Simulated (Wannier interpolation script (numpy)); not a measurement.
# How CaHg turns charge current into spin current

CaHg in the cubic space group Pm3̄m, a = 3.755 Å. The sum runs over 84 × 84 × 84 k-points of a Wannier model, built from a PBE run with spin–orbit coupling in the unnamed code on 4 × 4 × 4 points, with Fermi occupations at 300 K. σ^z_xy is the flow along x of spin along z, driven by a field along y. Values are in (ħ/e) S/cm and double in the other common unit, ħ/2e. In this cubic crystal one number holds for every such set of perpendicular axes, up to the sign.

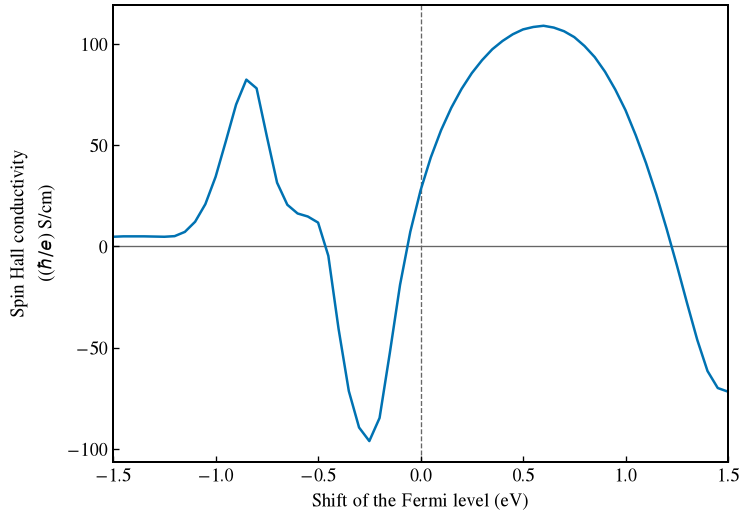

At the Fermi level the spin Hall conductivity is 28 (ħ/e) S/cm. It is sensitive to the filling: within 0.1 eV to either side it ranges from −19 to 57 (ħ/e) S/cm. The sign changes at about −0.45, −0.05 and +1.20 eV. The curve lies farthest from zero at +0.60 eV, with 109 (ħ/e) S/cm. Other potentials or Wannier functions can move such values by a tenth or more. Small kinks in the curve can come from the finite mesh. Moving along the axis means filling or emptying the same bands, so it only hints at what an alloy would do. Only the intrinsic part is computed, which comes from the bands of the perfect crystal; scattering at impurities adds to it in experiment. The structure is taken as given: this run doesn't tell whether it is the form that the compound takes at room conditions.

Measured cost: 33 s on 4 threads of Intel Xeon 6975P-C (Granite Rapids), shared host (Wannier interpolation script, sums over meshes up to 84×84×84, PBE, spin-orbit, CaHg, 2 atoms, k-mesh 4×4×4, cutoff 420 eV). The earlier runs whose files it reads are not counted.
